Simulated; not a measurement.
**SrPd₃O₄: field-gradient calculation**

System: SrPd₃O₄ (Pm-3n, 16 atoms in the cell).
Method: DFT, PBE, plane-wave PAW, default files, scalar-relativistic, frozen cores, no spin polarisation.

The structure derives from an entry of the Crystallography Open Database. It belongs to a series of runs on one base structure; here: denser k-mesh and wider smearing, since the run found no gap. Figures and captions count atoms from 1; the log counts them from 0 in places.

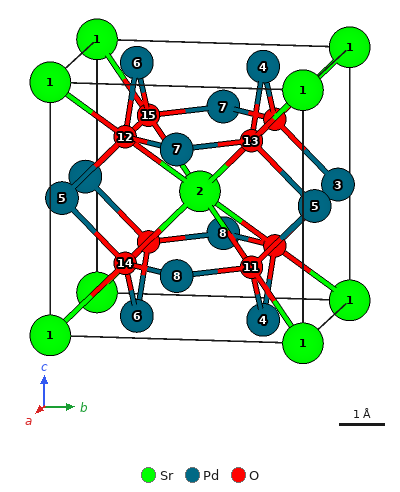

*The structure (ball-and-stick view of the cell of the calculation, seen slightly off an axis; atoms are numbered from 1 in the order of the input).*

## Summary

| quantity | value |
| --- | --- |
| outcome | converged |
| space group (tolerance 0.01 Å) | Pm-3n (223) |
| electrons treated | 176 |
| free energy | −53463.2445 eV |
| Fermi energy | 13.878 eV |
| pressure | 6.25 GPa |
| field gradient V_zz (10²¹ V/m²) | Sr 0.0000, Sr 0.0000, Pd −6.82, Pd −6.82, Pd −6.82, Pd −6.82, Pd −6.82, Pd −6.82 (the first 8 of 16 sites) |
| largest force (length of the vector), held atoms and coordinates included | under 0.001 eV/Å |
| hardware | 1 thread of AMD EPYC (Zen 5), 64 GiB of memory available, shared host |
| wall time | 11 s |
| peak memory | 0.67 GiB |

## Notes

Warnings of the run: the field gradients leave out spin–orbit coupling. The cell is under a pressure of 6.2 GPa at this level, so it is not at its equilibrium volume.

## Input file
```yaml
crystal:
  lattice:
    - [5.826, 0.0, 0.0]
    - [0.0, 5.826, 0.0]
    - [0.0, 0.0, 5.826]
  atoms:
    - { symbol: Sr, position: [0.0, 0.0, 0.0] }
    - { symbol: Sr, position: [0.5, 0.5, 0.5] }
    - { symbol: Pd, position: [0.25, 0.0, 0.5] }
    - { symbol: Pd, position: [0.5, 0.75, 0.0] }
    - { symbol: Pd, position: [0.75, 0.0, 0.5] }
    - { symbol: Pd, position: [0.5, 0.25, 0.0] }
    - { symbol: Pd, position: [0.0, 0.5, 0.75] }
    - { symbol: Pd, position: [0.0, 0.5, 0.25] }
    - { symbol: O, position: [0.25, 0.25, 0.25] }
    - { symbol: O, position: [0.25, 0.75, 0.75] }
    - { symbol: O, position: [0.75, 0.75, 0.25] }
    - { symbol: O, position: [0.75, 0.25, 0.75] }
    - { symbol: O, position: [0.75, 0.75, 0.75] }
    - { symbol: O, position: [0.75, 0.25, 0.25] }
    - { symbol: O, position: [0.25, 0.25, 0.75] }
    - { symbol: O, position: [0.25, 0.75, 0.25] }
kpoints:
  mp_grid: { grid: [6, 6, 6] }
scf:
  occupations: { method: fermi_dirac, width: 0.05 }
hamiltonian:
  xc: pbe
  pseudopotentials: { kind: paw, frozen_core: stored }
output:
  forces: true
  stress: true
  populations: true
  efg: { quadrupole_moments_barn: { Sr: 0.305, Pd: 0.66, O: -0.02558 } }
```

Run as:
```bash
dft run input.yaml --threads 1 --pin off --max-ram 3072MiB --backend cpu --events-out ev --progress --plain --runs-dir out
```

## Output
```
Sr, Pd: output.efg is read without spin–orbit coupling, which moves field gradients at and beside such atoms by some per cent and up to a factor of two; PAW files take it under magnetization.noncollinear and magnetization.spin_orbit
Engine: dft, x86_64-unknown-linux-gnu
Pseudopotentials: kind: paw
Pseudopotential: Sr, paw, valence charge 10, recommended cutoff 420 eV (normal), Sr.paw
Pseudopotential: Pd, paw, valence charge 18, recommended cutoff 420 eV (normal), Pd.paw
Pseudopotential: O, paw, valence charge 6, recommended cutoff 420 eV (normal), O.paw
Functional definition: PBE
  parameter kappa = 0.804
  parameter beta = 0.06672455060314922
  exchange = pbe_x(kappa = kappa, mu = beta*pi^2/3)
  correlation = pbe_c(beta = beta)
Crystal: 16 atoms, lattice volume = 197.748 Å³
Basis set: ecut = 420 eV, 3887 PW (Γ), exchange–correlation on 80×80×80 points (8 copies of the dense FFT grid, shifted against one another)
Bands: 106, of which v1, the nominal top of the filled ones, is band 88 counted from 1 (87 counted from 0)
Symmetry: 48 space group operations
Space group: Pm-3n (ITA 223), of the structure as read, at distance tolerance 5.8e-5 Å
k-points: 20 of 216
Non-local potential: Sr, projectors of the file, l = 0: 3, l = 1: 2, l = 2: 2
Non-local potential: Pd, projectors of the file, l = 0: 2, l = 1: 2, l = 2: 2, l = 3: 1
Non-local potential: O, projectors of the file, l = 0: 2, l = 1: 2, l = 2: 1
PAW form: soft (Blöchl's): semilocal exchange-correlation on the pseudo side does not see the compensation charge
PAW one-centre angular grid: Sr, 110 points (default); XC on 64 Gauss nodes
PAW one-centre angular grid: Pd, 590 points (default); XC on 64 Gauss nodes
PAW one-centre angular grid: O, 110 points (default); XC on 64 Gauss nodes
Initial density: superposition of atomic densities (neutral atoms: chi_scale 0, normalization atom), corrected by the library's trained network
Initial wavefunctions: pseudopotential atomic-orbital guess
Functional: x = pbe(κ = 0.804, μ = 0.2195149727645171), c = pbe(β = 0.06672455060314922)
SCF iter   1: F=—  HF=-53463.242641 eV  |F-HF|=—  |Δ(HF+E_count)|=         —  Δρ=6.03e-3  dr2=2.23e-2  ethr=1.77e-3  ⟨swp⟩=6.7  Hψ=8420  notcnv=0  defer=60
preconditioner: auto → Kerker (q_TF=auto, 2.676 Å⁻¹)  [metal: Δε(μ)=0.082 eV  Ē_g=11.102 eV  σ=0.050 eV  W_gap=0.35  n_scr=80 (ndim 8)  ℏωp=29.4 eV  f_vac=0.000  D(μ)=2.09/eV (n_scr^D=6)]
SCF iter   2: F=—  HF=-53463.246096 eV  |F-HF|=—  |Δ(HF+E_count)|=   3.46e-3  Δρ=2.78e-3  dr2=6.22e-3  ethr=1.27e-5  ⟨swp⟩=2.2  Hψ=3452  notcnv=0  defer=115
SCF iter   3: F=—  HF=-53463.245167 eV  |F-HF|=—  |Δ(HF+E_count)|=   9.28e-4  Δρ=4.66e-4  dr2=6.64e-4  ethr=3.54e-6  ⟨swp⟩=2.0  Hψ=3314  notcnv=0  defer=115
SCF iter   4: F=—  HF=-53463.245042 eV  |F-HF|=—  |Δ(HF+E_count)|=   1.25e-4  Δρ=2.00e-4  dr2=1.90e-4  ethr=3.77e-7  ⟨swp⟩=2.2  Hψ=2949  notcnv=0  defer=115
SCF iter   5: F=—  HF=-53463.244975 eV  |F-HF|=—  |Δ(HF+E_count)|=   6.73e-5  Δρ=8.92e-5  dr2=3.04e-5  ethr=1.08e-7  ⟨swp⟩=2.0  Hψ=2798  notcnv=0  defer=115
SCF iter   6: F=—  HF=-53463.244515 eV  |F-HF|=—  |Δ(HF+E_count)|=   4.61e-4  Δρ=3.50e-5  dr2=4.17e-6  ethr=1.73e-8  ⟨swp⟩=2.0  Hψ=2994  notcnv=0  defer=115
SCF iter   7: F=—  HF=-53463.244514 eV  |F-HF|=—  |Δ(HF+E_count)|=   9.34e-7  Δρ=1.45e-5  dr2=5.95e-7  ethr=2.37e-9  ⟨swp⟩=2.0  Hψ=2976  notcnv=0  defer=115
SCF iter   8: F=-53463.244513 eV  HF=-53463.244514 eV  |F-HF|=2.07e-8  |Δ(HF+E_count)|=   1.29e-7  Δρ=4.20e-6  dr2=4.96e-8  ethr=5.68e-11  ⟨swp⟩=9.5  Hψ=10212  notcnv=0
SCF 1 converged in 8 iterations: F = -53463.244513 eV  dr2 = 4.96e-8
  greatest PAW one-centre occupation: 0.999 electrons in one spin orbital (limit 2), on the Pd atom at site 4 (counted from 0), in its partial waves of l = 0
SCF converged after 8 iterations
Free energy (F): -53463.244513 eV
Harris-Foulkes:  -53463.244514 eV  (|F-HF|=2.07e-8)
Internal energy: -53463.226881 eV  (E = F + TS)
E sigma→0 (E₀):  -53463.235697 eV
Entropy (-TS):   -0.017632 eV (-1.102 meV/atom)
Fermi energy:    13.878019 eV
--- Per-component energies (eV) ---
  E_band       = -1337.516410
  E_kinetic    = 4967.489335
  E_local      = -16544.854951  (includes V_loc(G=0)·N_el)
  E_nonlocal   = 2097.435313
  E_hartree    = 6411.313781
  E_xc         = -1947.814330
  E_vxc        = -2345.936349  (∫ρ·V_xc dr)
  E_paw        = -29150.254433  (= ΣΔE_a)
  E_vpaw       = -2334.312379  (= ΣTr[D̂ρ^β])
  E_aug_tail   = 0.020223  (compensation charges beyond the density's cutoff)
  E_ewald      = -19296.561820
  E_smearing   = -0.017632  (= −TS)
  E_closure    = 0.000000  (closes the sum)
  Σ components = -53463.244513   (vs F -53463.244513, Δ=0.00e0)
--- Forces (eV/Å), atoms counted from 1 ---
  atom   1  Sr     0.00000000     0.00000000     0.00000000
  atom   2  Sr    -0.00000000    -0.00000000     0.00000000
  atom   3  Pd    -0.00000000     0.00000000     0.00000000
  atom   4  Pd    -0.00000000     0.00000000     0.00000000
  atom   5  Pd     0.00000000    -0.00000000     0.00000000
  atom   6  Pd     0.00000000     0.00000000     0.00000000
  atom   7  Pd     0.00000000     0.00000000     0.00000000
  atom   8  Pd     0.00000000     0.00000000     0.00000000
  atom   9  O     -0.00000000    -0.00000000     0.00000000
  atom  10  O      0.00000000    -0.00000000     0.00000000
  atom  11  O     -0.00000000    -0.00000000    -0.00000000
  atom  12  O     -0.00000000     0.00000000     0.00000000
  atom  13  O     -0.00000000    -0.00000000     0.00000000
  atom  14  O     -0.00000000    -0.00000000    -0.00000000
  atom  15  O     -0.00000000     0.00000000    -0.00000000
  atom  16  O      0.00000000    -0.00000000    -0.00000000
  max |Σ_I F_I| component: 1.10e-17 eV/Å
--- Stress (GPa, compression-positive) ---
        6.249719       0.000000      -0.000000
        0.000000       6.249719       0.000000
        0.000000       0.000000       6.249719
  P = ⅓ Tr σ = 6.2497 GPa (62.497 kbar)
--- PAW observables at the nuclei: V_zz in 10²¹ V/m², potentials from the cell's mean, atoms counted from 1 ---
  atom   1  Sr V_zz =    +0.000000   η = 0.0000   by run symmetry: forbidden   C_q = +0.0000 MHz
            electrostatic potential = -5516.734245 V   contact ρ = none
  atom   2  Sr V_zz =    +0.000000   η = 0.0000   by run symmetry: forbidden   C_q = +0.0000 MHz
            electrostatic potential = -5516.734245 V   contact ρ = none
  atom   3  Pd V_zz =    -6.815601   η = 0.0000   by run symmetry: allowed   C_q = -108.7683 MHz
            electrostatic potential = -7248.806834 V   contact ρ = none
  atom   4  Pd V_zz =    -6.815601   η = 0.0000   by run symmetry: allowed   C_q = -108.7683 MHz
            electrostatic potential = -7248.806834 V   contact ρ = none
  atom   5  Pd V_zz =    -6.815601   η = 0.0000   by run symmetry: allowed   C_q = -108.7683 MHz
            electrostatic potential = -7248.806834 V   contact ρ = none
  atom   6  Pd V_zz =    -6.815601   η = 0.0000   by run symmetry: allowed   C_q = -108.7683 MHz
            electrostatic potential = -7248.806834 V   contact ρ = none
  atom   7  Pd V_zz =    -6.815601   η = 0.0000   by run symmetry: allowed   C_q = -108.7683 MHz
            electrostatic potential = -7248.806834 V   contact ρ = none
  atom   8  Pd V_zz =    -6.815601   η = 0.0000   by run symmetry: allowed   C_q = -108.7683 MHz
            electrostatic potential = -7248.806834 V   contact ρ = none
  atom   9  O  V_zz =   -14.495383   η = 0.0000   by run symmetry: allowed   C_q = +8.9657 MHz
            electrostatic potential = -628.423807 V   contact ρ = none
  atom  10  O  V_zz =   -14.495383   η = 0.0000   by run symmetry: allowed   C_q = +8.9657 MHz
            electrostatic potential = -628.423807 V   contact ρ = none
  atom  11  O  V_zz =   -14.495383   η = 0.0000   by run symmetry: allowed   C_q = +8.9657 MHz
            electrostatic potential = -628.423807 V   contact ρ = none
  atom  12  O  V_zz =   -14.495383   η = 0.0000   by run symmetry: allowed   C_q = +8.9657 MHz
            electrostatic potential = -628.423807 V   contact ρ = none
  atom  13  O  V_zz =   -14.495383   η = 0.0000   by run symmetry: allowed   C_q = +8.9657 MHz
            electrostatic potential = -628.423807 V   contact ρ = none
  atom  14  O  V_zz =   -14.495383   η = 0.0000   by run symmetry: allowed   C_q = +8.9657 MHz
            electrostatic potential = -628.423807 V   contact ρ = none
  atom  15  O  V_zz =   -14.495383   η = 0.0000   by run symmetry: allowed   C_q = +8.9657 MHz
            electrostatic potential = -628.423807 V   contact ρ = none
  atom  16  O  V_zz =   -14.495383   η = 0.0000   by run symmetry: allowed   C_q = +8.9657 MHz
            electrostatic potential = -628.423807 V   contact ρ = none
--- Band table (eV; the first three rows and the last of 20) ---
  k-point 0: bands = ["-70.8808", "-70.8795", "-70.8795", "-70.8722", "-70.8722", "-70.8722", "-36.8130", "-36.8130", "-36.8130", "-36.7980", "-36.7980", "-36.7980", "-36.7947", "-36.7947", "-36.7947", "-36.7902", "-36.7902", "-36.7902", "-36.2670", "-36.2670", "-36.2620", "-36.1532", "-36.1532", "-36.1532", "-19.1118", "-19.0978", "-5.2776", "-5.0856", "-5.0856", "-5.0856", "-4.4961", "-4.4523", "-4.4523", "-4.4523", "-1.5063", "-1.5063", "-1.5063", "-0.6676", "-0.6676", "-0.6676", "6.7754", "6.7754", "7.5489", "7.5489", "7.5489", "7.6328", "7.6398", "7.6398", "8.1506", "8.1506", "8.1506", "8.5801", "8.5801", "8.5801", "9.2371", "9.2371", "9.2371", "9.9497", "9.9633", "9.9633", "10.3915", "10.3915", "10.3915", "11.0016", "11.0016", "11.0016", "11.0018", "11.0018", "11.0018", "11.3125", "11.3125", "11.3215", "11.3215", "11.3215", "11.6533", "11.9664", "11.9664", "11.9664", "12.8279", "12.8279", "12.8279", "12.9261", "13.0612", "13.0612", "13.0612", "13.2855", "13.9945", "13.9945", "13.9945", "15.6297", "15.6297", "15.6297", "16.2108", "16.2108", "16.2773", "16.5249", "16.5249", "20.2166", "20.2166", "20.2599", "20.8796", "20.8796", "20.8796", "21.2481", "21.2481", "21.2481"]
  k-point 1: bands = ["-70.8806", "-70.8796", "-70.8792", "-70.8727", "-70.8722", "-70.8722", "-36.8131", "-36.8131", "-36.8118", "-36.7986", "-36.7986", "-36.7974", "-36.7959", "-36.7935", "-36.7935", "-36.7907", "-36.7906", "-36.7906", "-36.2667", "-36.2646", "-36.2571", "-36.1607", "-36.1532", "-36.1532", "-19.1108", "-19.0986", "-5.2688", "-5.1026", "-5.0602", "-5.0602", "-4.4932", "-4.4921", "-4.4921", "-4.4552", "-1.4533", "-1.4420", "-1.4420", "-0.7283", "-0.7177", "-0.7177", "6.8144", "6.8790", "7.4710", "7.5073", "7.5073", "7.5459", "7.5935", "7.8292", "8.1334", "8.1334", "8.3395", "8.5023", "8.7677", "8.7677", "9.1154", "9.1154", "9.2669", "9.8616", "9.9698", "9.9803", "10.2935", "10.2935", "10.3950", "10.7729", "10.8674", "10.8674", "10.9931", "11.1678", "11.1678", "11.2701", "11.3484", "11.4069", "11.4069", "11.4364", "11.5031", "12.0426", "12.0426", "12.0841", "12.5807", "12.8036", "12.8036", "12.9994", "12.9994", "13.0433", "13.2240", "13.2759", "13.5258", "13.9596", "13.9596", "15.4397", "15.5889", "15.5889", "16.2213", "16.2255", "16.5230", "16.7764", "16.9782", "19.6158", "20.0977", "20.2561", "20.8450", "21.0136", "21.0136", "21.3869", "21.3869", "21.4703"]
  k-point 2: bands = ["-70.8803", "-70.8798", "-70.8779", "-70.8741", "-70.8722", "-70.8722", "-36.8134", "-36.8134", "-36.8085", "-36.7993", "-36.7991", "-36.7991", "-36.7960", "-36.7921", "-36.7921", "-36.7921", "-36.7912", "-36.7912", "-36.2661", "-36.2646", "-36.2373", "-36.1813", "-36.1532", "-36.1532", "-19.1079", "-19.1009", "-5.2419", "-5.1460", "-4.9968", "-4.9968", "-4.5835", "-4.5835", "-4.4853", "-4.4633", "-1.3070", "-1.2746", "-1.2746", "-0.8898", "-0.8577", "-0.8577", "6.9088", "7.0251", "7.4210", "7.4210", "7.4441", "7.4981", "7.5970", "8.1610", "8.2295", "8.2295", "8.2878", "8.6998", "8.7650", "8.7650", "9.2133", "9.2133", "9.2549", "9.3248", "9.9913", "10.0178", "10.1404", "10.1404", "10.4614", "10.5561", "10.5561", "10.9668", "10.9971", "11.0598", "11.1801", "11.3890", "11.3890", "11.4233", "11.5673", "11.6128", "11.6128", "12.2101", "12.2304", "12.2304", "12.4011", "12.5459", "12.7757", "12.7757", "12.8258", "12.8258", "13.0439", "13.1932", "13.7666", "13.8655", "13.8655", "14.9514", "15.5125", "15.5125", "16.2510", "16.2541", "17.1228", "17.4243", "17.7382", "18.7297", "19.7814", "20.0892", "20.4770", "21.2378", "21.2378", "21.6017", "21.7827", "21.7827"]
  k-point 19: bands = ["-70.8761", "-70.8761", "-70.8761", "-70.8761", "-70.8761", "-70.8761", "-36.8114", "-36.8114", "-36.7989", "-36.7989", "-36.7989", "-36.7989", "-36.7989", "-36.7989", "-36.7929", "-36.7929", "-36.7929", "-36.7929", "-36.2094", "-36.2094", "-36.2094", "-36.2094", "-36.2094", "-36.2094", "-19.1031", "-19.1031", "-4.9803", "-4.9803", "-4.9803", "-4.9803", "-4.9803", "-4.9803", "-4.3533", "-4.3533", "-1.0653", "-1.0653", "-1.0653", "-1.0653", "-1.0653", "-1.0653", "7.1029", "7.1029", "7.1029", "7.1029", "7.1029", "7.1029", "8.8952", "8.8952", "8.8952", "8.8952", "8.8952", "8.8952", "9.1159", "9.1159", "9.1159", "9.1159", "9.3585", "9.3585", "9.5481", "9.5481", "9.5481", "9.5481", "9.5481", "9.5481", "11.1911", "11.1911", "11.1911", "11.1911", "11.1911", "11.1911", "12.0552", "12.0552", "12.0552", "12.0552", "12.1579", "12.1579", "12.1579", "12.1579", "12.1579", "12.1579", "12.5575", "12.5575", "12.5575", "12.5575", "12.5575", "12.5575", "12.6555", "12.6555", "14.8342", "14.8342", "14.8342", "14.8342", "14.8342", "14.8342", "19.7137", "19.7137", "19.7137", "19.7137", "19.7137", "19.7137", "20.4781", "20.4781", "20.4781", "20.4781", "22.4439", "22.4439"]
--- Löwdin populations: 16 sites ---
  site symbol       q [e]
     0     Sr      8.5591
     1     Sr      8.5591
     2     Pd     16.7848
     3     Pd     16.7848
     4     Pd     16.7848
     5     Pd     16.7848
     6     Pd     16.7848
     7     Pd     16.7848
     8      O      7.0162
     9      O      7.0162
    10      O      7.0162
    11      O      7.0162
    12      O      7.0162
    13      O      7.0162
    14      O      7.0162
    15      O      7.0162
  spilling = 0.011611 (of n_electrons = 176.000000)
```

## File populations.tsv
```
# site	symbol	l	j	q
# orbitals = lowdin
# n_electrons = 176.000000
# spilling = 0.011611
0	Sr	0_4S	-	1.992734
0	Sr	0_5S	-	0.574196
0	Sr	1_4P	-	5.992188
1	Sr	0_4S	-	1.992734
1	Sr	0_5S	-	0.574196
1	Sr	1_4P	-	5.992188
2	Pd	0_4S	-	1.991695
2	Pd	1_4P	-	5.995058
2	Pd	2_4D	-	8.798002
3	Pd	0_4S	-	1.991695
3	Pd	1_4P	-	5.995058
3	Pd	2_4D	-	8.798002
4	Pd	0_4S	-	1.991695
4	Pd	1_4P	-	5.995058
4	Pd	2_4D	-	8.798002
5	Pd	0_4S	-	1.991695
5	Pd	1_4P	-	5.995058
5	Pd	2_4D	-	8.798002
6	Pd	0_4S	-	1.991695
6	Pd	1_4P	-	5.995058
6	Pd	2_4D	-	8.798002
7	Pd	0_4S	-	1.991695
7	Pd	1_4P	-	5.995058
7	Pd	2_4D	-	8.798002
8	O	0_2S	-	1.883916
8	O	1_2P	-	5.132298
9	O	0_2S	-	1.883916
9	O	1_2P	-	5.132298
10	O	0_2S	-	1.883916
10	O	1_2P	-	5.132298
11	O	0_2S	-	1.883916
11	O	1_2P	-	5.132298
12	O	0_2S	-	1.883916
12	O	1_2P	-	5.132298
13	O	0_2S	-	1.883916
13	O	1_2P	-	5.132298
14	O	0_2S	-	1.883916
14	O	1_2P	-	5.132298
15	O	0_2S	-	1.883916
15	O	1_2P	-	5.132298
```
